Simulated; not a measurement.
# FePt: single-point calculation

- system: FePt (P4/mmm, 2 atoms in the cell)
- method: DFT PBEsol, scalar-relativistic, plane waves, PAW, spin-polarised

The structure derives from an entry of the Crystallography Open Database. It belongs to a series of runs on one base structure; here: strain +0.030 along x and y, +0.000 along z, atoms carried along. Figures and captions count atoms from 1; the log counts them from 0 in places.

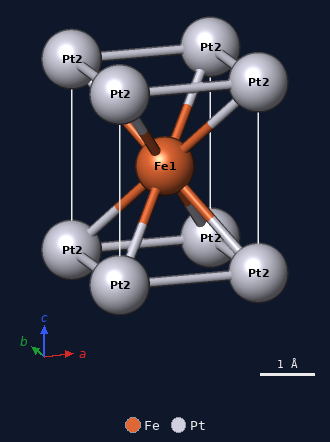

Figure 1. The input geometry (ball-and-stick view of the cell of the calculation, seen slightly off an axis; atoms are numbered from 1 in the order of the input). Near neighbours in the crystal (not all of them lie inside the picture): Fe has 4 Fe at 2.77 Å and 8 Pt at 2.70 Å; Pt has 8 Fe at 2.70 Å and 4 Pt at 2.77 Å.

**Key numbers**

```tsv
quantity	value
outcome	converged
space group (tolerance 0.01 Å)	P4/mmm (123)
electrons treated	34
free energy	−16833.0083 eV
Fermi energy	19.624 eV
gap on the k-point mesh	none (metallic)
net moment of the cell	3.38 μB
integrated absolute moment	3.52 μB
pressure	−11.55 GPa
largest force (length of the vector)	under 0.001 eV/Å
hardware	2 threads of Arm Neoverse V2, 24 GiB of memory available, shared host
wall time	35 s (CPU time 68 s)
peak memory	0.89 GiB
```

Spin–orbit coupling is left out, which matters for Pt. The cell is under a tension of 11.5 GPa at this level, so it is not at its equilibrium volume.

**Input file**
```yaml
crystal:
  lattice:
    - [2.7674034368, 0.0, 0.0]
    - [0.0, 2.7674034368, 0.0]
    - [0.0, 0.0, 3.7172750953]
  atoms:
    - { symbol: Fe, position: [0.5, 0.5, 0.5], spin: 3.17 }
    - { symbol: Pt, position: [0.0, 0.0, 0.0], spin: 0.41 }
basis:
  ecutwfc: 420
kpoints:
  mp_grid: { grid: [22, 22, 16] }
hamiltonian:
  xc: pbesol
scf:
  occupations: { method: gaussian, width: 0.15 }
output:
  forces: true
  stress: true
  eigenvalues: true
  populations: true
magnetization:
  spin_polarized: true
```

Run as:
```bash
dft run input.yaml --threads 2 --pin off --max-ram 5120MiB --backend cpu --events-out ev --progress --plain --runs-dir out
```

**Log**
```
Engine: dft, aarch64-unknown-linux-gnu
Pseudopotentials: kind: paw
Pseudopotential: Fe, paw, valence charge 16, recommended cutoff 420 eV (normal), Fe.paw
Pseudopotential: Pt, paw, valence charge 18, recommended cutoff 420 eV (normal), Pt.paw
Functional definition: PBEsol
  exchange = pbesol_x
  correlation = pbesol_c
Crystal: 2 atoms, lattice volume = 28.469 Å³
Basis set: ecut = 420 eV, 553 PW (Γ), exchange–correlation on 40×40×50 points (8 copies of the dense FFT grid, shifted against one another)
Bands: 23, of which v1, the nominal top of the filled ones, is band 17 counted from 1 (16 counted from 0)
Symmetry: 16 space group operations
Space group: P4/mmm (ITA 123), of the structure as read, at distance tolerance 3.1e-5 Å
Magnetic group: BNS 123.339 (UNI 999), of the structure as read, at distance tolerance 3.1e-5 Å
k-points: 702 of 7744
Non-local potential: Fe, projectors of the file, l = 0: 3, l = 1: 2, l = 2: 3, l = 3: 1
Non-local potential: Pt, projectors of the file, l = 0: 3, l = 1: 2, l = 2: 2, l = 3: 1
PAW form: soft (Blöchl's): semilocal exchange-correlation on the pseudo side does not see the compensation charge
PAW frozen core: Fe, regenerated for the run's functional, and the local potential with it (the file was generated under x = pbe(κ = 0.804, μ = 0.2195149727645171), c = pbe(β = 0.06672455060314922))
PAW frozen core: Pt, regenerated for the run's functional, and the local potential with it (the file was generated under x = pbe(κ = 0.804, μ = 0.2195149727645171), c = pbe(β = 0.06672455060314922))
PAW one-centre angular grid: Fe, 590 points (default); XC on 64 Gauss nodes
PAW one-centre angular grid: Pt, 590 points (default); XC on 64 Gauss nodes
Initial density: superposition of atomic densities (chi_scale 0.1, normalization cell)
Starting moments: Σ|m| = 3.58 μB on 2 of 2 sites
Initial wavefunctions: pseudopotential atomic-orbital guess
Functional: x = pbesol(κ = 0.804, μ = 0.12345679012345678), c = pbesol(β = 0.046)
SCF iter   1: F=—  HF=-16833.041146 eV  |F-HF|=—  |Δ(HF+E_count)|=         —  Δρ=5.76e-2 (↑3.62e-2 ↓5.76e-2)  dr2=2.35e0  dr2_m=1.06e-1  M=3.409 μB ∫|m|=3.464 μB  β_m=0.30  ethr=3.10e-3  ⟨swp⟩=4.5  Hψ=117727  notcnv=0
Mixer restart at iter 1: flushing history
preconditioner: auto → none  [metal: Δε(μ)=0.005 eV  Ē_g=9.279 eV  σ=0.150 eV  W_gap=0.02  n_scr=6 (ndim 8)  ℏωp=29.5 eV  f_vac=0.000  D(μ)=1.45/eV (n_scr^D=14)  sad-step TF]
SCF iter   2: F=—  HF=-16832.895563 eV  |F-HF|=—  |Δ(HF+E_count)|=   1.46e-1  Δρ=3.86e-2 (↑2.70e-2 ↓3.86e-2)  dr2=1.27e0  dr2_m=6.10e-2  M=3.395 μB ∫|m|=3.469 μB  β_m=0.61  ethr=3.10e-3  ⟨swp⟩=2.0  Hψ=50204  notcnv=0  defer=1364
SCF iter   3: F=—  HF=-16833.283999 eV  |F-HF|=—  |Δ(HF+E_count)|=   3.88e-1  Δρ=4.36e-2 (↑4.04e-2 ↓4.36e-2)  dr2=2.06e0  dr2_m=5.12e-3  M=3.465 μB ∫|m|=3.586 μB  β_m=0.42  ethr=3.10e-3  ⟨swp⟩=3.1  Hψ=66783  notcnv=0  defer=1406
SCF iter   4: F=—  HF=-16832.988823 eV  |F-HF|=—  |Δ(HF+E_count)|=   2.95e-1  Δρ=5.92e-3 (↑5.92e-3 ↓4.81e-3)  dr2=9.13e-3  dr2_m=2.99e-3  M=3.393 μB ∫|m|=3.517 μB  β_m=0.63  ethr=3.10e-3  ⟨swp⟩=2.3  Hψ=57314  notcnv=0  defer=1502
SCF iter   5: F=—  HF=-16833.006812 eV  |F-HF|=—  |Δ(HF+E_count)|=   1.80e-2  Δρ=1.54e-3 (↑1.54e-3 ↓1.41e-3)  dr2=1.67e-3  dr2_m=1.44e-4  M=3.382 μB ∫|m|=3.520 μB  β_m=0.74  ethr=2.69e-5  ⟨swp⟩=2.0  Hψ=65319  notcnv=0  defer=1381
SCF iter   6: F=—  HF=-16833.008091 eV  |F-HF|=—  |Δ(HF+E_count)|=   1.28e-3  Δρ=6.70e-4 (↑5.76e-4 ↓6.70e-4)  dr2=2.84e-4  dr2_m=2.35e-5  M=3.379 μB ∫|m|=3.522 μB  β_m=0.87  ethr=4.91e-6  ⟨swp⟩=2.0  Hψ=36771  notcnv=0  defer=1381
SCF iter   7: F=—  HF=-16833.008254 eV  |F-HF|=—  |Δ(HF+E_count)|=   1.62e-4  Δρ=2.96e-4 (↑9.60e-5 ↓2.96e-4)  dr2=4.90e-5  dr2_m=6.42e-6  M=3.377 μB ∫|m|=3.521 μB  β_m=0.93  ethr=8.36e-7  ⟨swp⟩=2.1  Hψ=43121  notcnv=0  defer=1381
SCF iter   8: F=—  HF=-16833.008261 eV  |F-HF|=—  |Δ(HF+E_count)|=   7.42e-6  Δρ=1.00e-4 (↑1.00e-4 ↓8.08e-5)  dr2=6.60e-6  dr2_m=6.26e-8  M=3.377 μB ∫|m|=3.521 μB  β_m=0.83  ethr=1.44e-7  ⟨swp⟩=2.0  Hψ=43873  notcnv=0  defer=1381
SCF iter   9: F=—  HF=-16833.008259 eV  |F-HF|=—  |Δ(HF+E_count)|=   1.94e-6  Δρ=2.32e-5 (↑1.33e-5 ↓2.32e-5)  dr2=4.63e-7  dr2_m=1.29e-8  M=3.377 μB ∫|m|=3.521 μB  β_m=0.78  ethr=1.94e-8  ⟨swp⟩=2.0  Hψ=49398  notcnv=0  defer=1381
SCF iter  10: F=—  HF=-16833.008259 eV  |F-HF|=—  |Δ(HF+E_count)|=   1.52e-8  Δρ=2.32e-6 (↑2.32e-6 ↓1.50e-6)  dr2=1.99e-9  dr2_m=3.24e-10  M=3.377 μB ∫|m|=3.521 μB  β_m=0.73  ethr=1.36e-9  ⟨swp⟩=2.1  Hψ=43389  notcnv=0  defer=1381
SCF iter  11: F=-16833.008259 eV  HF=-16833.008259 eV  |F-HF|=7.64e-11  |Δ(HF+E_count)|=  6.55e-11  Δρ=5.16e-7 (↑5.16e-7 ↓2.75e-7)  dr2=1.08e-10  dr2_m=1.21e-11  M=3.377 μB ∫|m|=3.521 μB  ethr=5.87e-12  ⟨swp⟩=4.3  Hψ=104719  notcnv=0
SCF 1 converged in 11 iterations: F = -16833.008259 eV  dr2 = 1.08e-10
  greatest PAW one-centre occupation: 1.003 electrons in one spin orbital (limit 2), on the Fe atom at site 0 (counted from 0), in its partial waves of l = 1
```

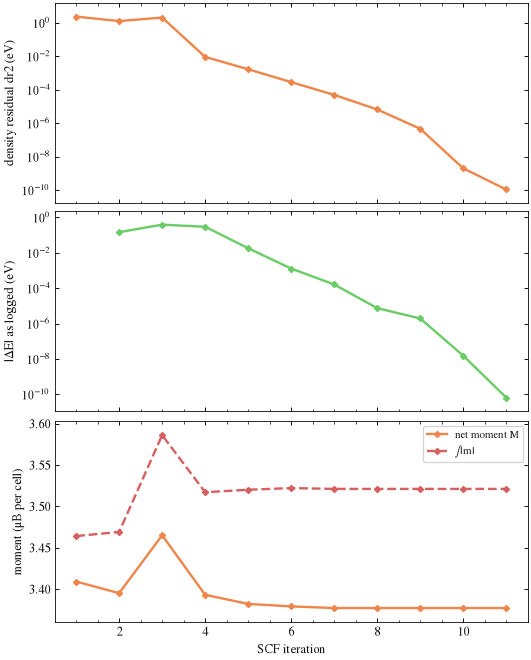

Figure 2. Convergence of the self-consistent field: density residual dr2, size of the energy change and magnetic moment against the SCF iteration. The residual falls almost steadily, with no more than small rises. The net moment stays at 3.4 μB per cell.

```
SCF converged after 11 iterations
Magnetization: 3.3767 μB (18.6884 up, 15.3116 down)
Absolute magnetization: 3.5220 μB (∫|ρ↑−ρ↓|, with the PAW one-centre terms)
Spin contamination: 0.0839 ħ² per cell (⟨S²⟩ above its minimum at these occupations)
Per-site moments (μB) at R_I (Å): [(3.0224856663212005, 1.113275862062383), (0.4024669856225061, 1.113275862062383)]
Free energy (F): -16833.008259 eV
Harris-Foulkes:  -16833.008259 eV  (|F-HF|=7.64e-11)
Internal energy: -16832.992027 eV  (E = F + TS)
E sigma→0 (E₀):  -16833.000143 eV
Entropy (-TS):   -0.016232 eV (-8.116 meV/atom)
Fermi energy:    19.624298 eV
--- Per-component energies (eV) ---
  E_band       = -396.339670
  E_kinetic    = 981.999928
  E_local      = -3728.115510  (includes V_loc(G=0)·N_el)
  E_nonlocal   = 426.727999
  E_hartree    = 1482.821715
  E_xc         = -375.702238
  E_vxc        = -451.487126  (∫ρ·V_xc dr)
  E_paw        = -10653.008589  (= ΣΔE_a)
  E_vpaw       = -591.110064  (= ΣTr[D̂ρ^β])
  E_aug_tail   = 0.001058  (compensation charges beyond the density's cutoff)
  E_ewald      = -4968.182572
  E_core_change = 0.466183  (= ΣΔE_core)
  E_smearing   = -0.016232  (= −TS)
  E_closure    = -0.000000  (closes the sum)
  Σ components = -16833.008259   (vs F -16833.008259, Δ=0.00e0)
--- Forces (eV/Å), atoms counted from 1 ---
  atom   1  Fe     0.00000000    -0.00000000     0.00000000
  atom   2  Pt     0.00000000     0.00000000     0.00000000
  max |Σ_I F_I| component: 9.49e-29 eV/Å
--- Stress (GPa, compression-positive) ---
      -12.758275       0.000000       0.000000
        0.000000     -12.758275       0.000000
        0.000000       0.000000      -9.121260
  P = ⅓ Tr σ = -11.5459 GPa (-115.459 kbar)
--- Band table (eV; the first three rows and the last of 1404) ---
  k-point 0 ↑: bands = ["-79.0129", "-68.9870", "-35.2992", "-35.0463", "-35.0463", "-33.1679", "-33.0991", "-33.0991", "10.1431", "13.4494", "13.6380", "16.1849", "16.1849", "16.7567", "17.4191", "17.7460", "19.0367", "19.1652", "19.1652", "21.9809", "29.2375", "30.7139", "30.7139"]
  k-point 1 ↑: bands = ["-79.0129", "-68.9870", "-35.2988", "-35.0462", "-35.0462", "-33.1686", "-33.0992", "-33.0992", "10.1925", "13.4705", "13.6532", "16.2036", "16.2036", "16.7336", "17.4278", "17.7236", "19.0263", "19.1182", "19.1182", "21.7176", "29.5615", "30.8172", "30.8172"]
  k-point 2 ↑: bands = ["-79.0129", "-68.9870", "-35.2979", "-35.0459", "-35.0459", "-33.1708", "-33.0995", "-33.0995", "10.3387", "13.5312", "13.6977", "16.2595", "16.2595", "16.6668", "17.4531", "17.6581", "18.9834", "18.9834", "18.9958", "21.0465", "30.4105", "31.1199", "31.1199"]
  k-point 701 ↓: bands = ["-78.7408", "-65.5425", "-33.0319", "-33.0319", "-32.8386", "-31.8376", "-31.8103", "-31.8103", "13.9827", "15.0982", "15.0982", "17.7645", "18.1808", "18.3202", "18.3202", "20.3759", "20.4388", "21.3646", "27.0258", "27.0258", "27.5803", "28.0170", "28.3369"]
--- Löwdin populations: 2 sites ---
  site symbol       q [e]    m [muB]
     0     Fe     15.5699     3.0232
     1     Pt     18.0385     0.4378
  spilling = 0.011518 (of n_electrons = 34.000000)
```

**File populations.tsv**
```
# site	symbol	l	j	q_up	q_dn
# orbitals = lowdin
# n_electrons = 34.000000
# spilling = 0.011518
0	Fe	0_3S	-	0.995471	0.995996
0	Fe	0_4S	-	0.445132	0.455935
0	Fe	1_3P	-	2.999405	2.999161
0	Fe	2_3D	-	4.856546	1.822260
1	Pt	0_5S	-	0.991820	0.991564
1	Pt	0_6S	-	0.522975	0.550666
1	Pt	1_5P	-	2.998276	2.997821
1	Pt	2_5D	-	4.725061	4.260309
```

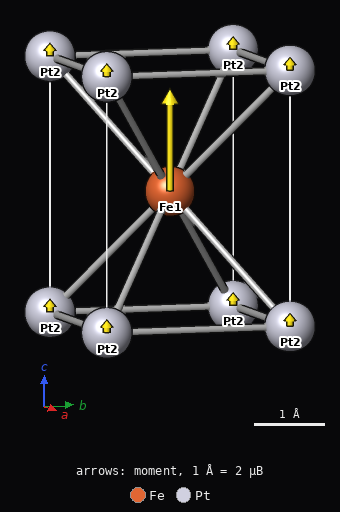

Figure 3. Magnetic moments of the sites as yellow arrows (ball-and-stick view of the cell of the calculation, seen slightly off an axis; atoms are numbered from 1 in the order of the input); small moments hardly show. The run is collinear, so the axis drawn is arbitrary. Site moments: Fe1 (3.02 μB); Pt2 (0.40 μB). They are counted near the atoms and needn't add up to the moment of the cell.

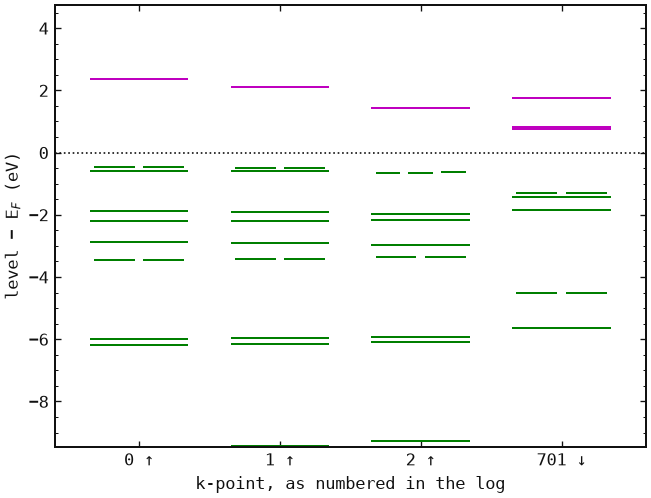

Figure 4. Kohn–Sham levels near the Fermi level (dotted) at the few k-points that the log prints; levels within 0.02 eV of each other stand side by side. The system is metallic on the full mesh.
